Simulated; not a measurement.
# Birefringence of SrBi₂O₆

SrBi₂O₆, trigonal, space group P3̄1m (No. 162), with a = 5.541 Å and c = 5.340 Å. The response was computed with LDA, from independent transitions between the bands, on a mesh of 6 × 6 × 4 k-points.

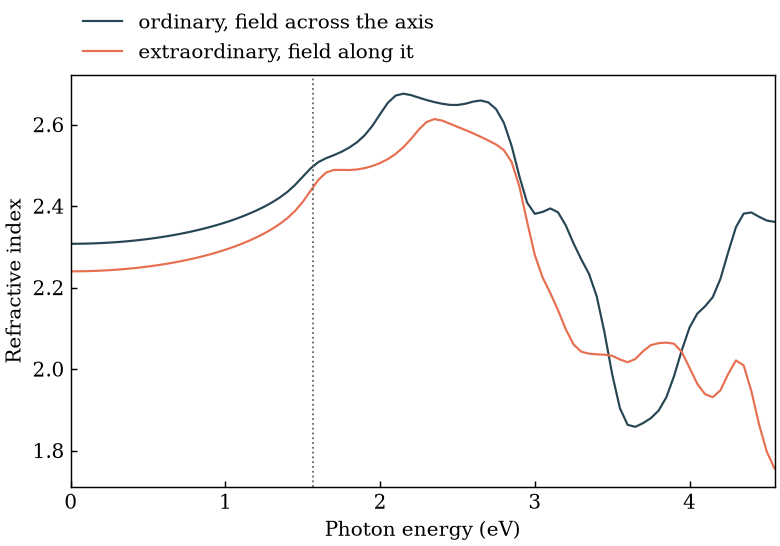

| photon energy (eV) | ordinary | extraordinary | difference |
| --- | --- | --- | --- |
| 0 | 2.308 | 2.240 | −0.068 |
| 1 | 2.360 | 2.293 | −0.067 |

In this calculation the crystal is optically negative below the gap: light polarised along the optic axis sees the lower index, and the difference far below the gap is −0.068. At 1.5 eV, just below the smallest vertical gap on the mesh of 1.57 eV, it is −0.062. The dotted line marks that gap. The run leaves out local fields, which act differently on the two directions, so the difference may come out otherwise with them.

Weak waves in the curves can still stem from the k-mesh. Excitons, which would raise the index near the gap, are left out. The smallest gap of all, 1.32 eV on the mesh, is indirect; the weak absorption that sets in there needs phonons and is missing here. Two errors of the gap work against each other: LDA as a rule makes it too small, and leaving out spin–orbit coupling, which is sizeable for Bi, as a rule makes it too large.

The run (SCF and optical response, LDA, SrBi2O6, 9 atoms, k-mesh 5×5×4, cutoff 420 eV, dense mesh 6×6×4) took 81 s on 4 threads of Intel Xeon Platinum 8488C (Sapphire Rapids), shared host.
